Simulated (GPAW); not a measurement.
# A resonance of the O K edge of TiO2 (Anatase, I4_1/amd) against bond length

The cell was scaled uniformly, with the atoms at fixed fractional places, and the O K spectrum of atom 3 (2 Ti at 1.93 Å and 1 Ti at 1.98 Å (distorted T-shaped, site symmetry 2mm) at V × 1) was computed each time (GPAW, revPBE, full core hole (charged cell), 12-atom cell with 5.4 Å between holes, 5×5×5 k points, dipole transitions, Gaussian full width 0.9 eV up to 4 eV, rising linearly to 3.5 eV at 25 eV). One of the maxima over 12 eV that can be followed through the series is drawn at random; its energy counts from each run's own zero, the lowest empty level, and is refined by a parabola through three grid points.

| volume | nearest distance R (Å) | maximum (eV) |
| --- | --- | --- |
| V × 0.94 | 1.894 | 15.84 |
| V × 0.97 | 1.914 | 15.48 |
| V × 1 | 1.934 | 15.13 |
| V × 1.03 | 1.953 | 14.79 |
| V × 1.06 | 1.972 | ? |

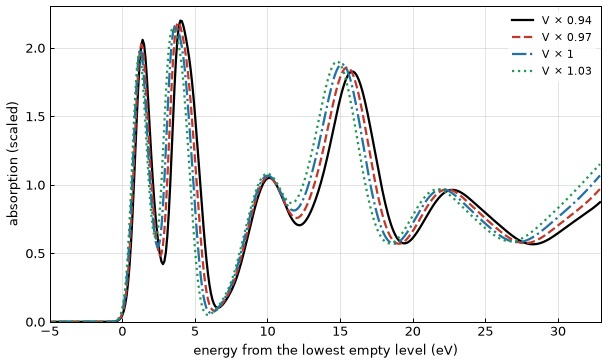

The spectra of the runs whose value is given.

**Question.** A scattering resonance should follow E = a + b/R². Fit this to the given rows and predict the maximum at V × 1.06.

With x = 1/R²: 0.27877, 0.27297, 0.26735 and 0.26218 Å⁻², mean 0.27032; the mean of E is 15.310 eV. Σ(x − x̄)(E − Ē) = 0.009696 and Σ(x − x̄)² = 0.0001535, so b = 63.2 eV Å² and a = 15.310 − 63.2 × 0.27032 = -1.77 eV. The line passes the given rows within 0.01 eV. At R = 1.972 Å, x = 0.25715 and E = 14.48 eV. The run gives 14.46 eV: the extrapolation misses by +0.02 eV, against a total move of 1.38 eV over the series. The offset a shouldn't be read as the rule's energy origin: the zero itself moves with volume. Over so small a range of R any smooth trend fits this form. The holes are only 5.4 Å apart, so the shape is probably not converged with cell size; no larger cell was run here. The mesh is coarse (0.27 Å⁻¹ between points), so small maxima may be mesh ripples.

Wall times in the study that this comes from, which may hold more runs than are used here (GPAW, revPBE, TiO2, cutoff 500 eV), all on 4 MPI ranks of Arm Neoverse V1, shared host:

| run | atoms | k-mesh | spectrum's k-mesh | empty bands | core hole | wall time |
| --- | --- | --- | --- | --- | --- | --- |
| SCF | 6 | 9×9×9 | – | – | – | 80 s |
| core-level spectrum | 12 | 4×3×4 | 5×5×5 | 104 | FCH | 2.3 min |
| core-level spectrum | 12 | 4×3×4 | 5×5×5 | 99 | FCH | 3.5 min |
| core-level spectrum | 12 | 4×3×4 | 5×5×5 | 102 | FCH | 2.3 min |
| core-level spectrum | 12 | 4×3×4 | 5×5×5 | 106 | FCH | 2.6 min |
| core-level spectrum | 12 | 4×3×4 | 5×5×5 | 109 | FCH | 2.8 min |

[Hosts, paths, dates, database ids (printed as entryN), source tags and the programs' standing remarks are cut or masked in the printed files.]

[Lists of maxima count a maximum above −3 eV only where it reaches 4 % of the highest in the window and stands out from its surroundings by 2 % of it (1.5 % where it reaches 55 %); shoulders and weaker maxima are passed over, and of the rest the first, up to two pre-edge ones and the few strongest are named.]
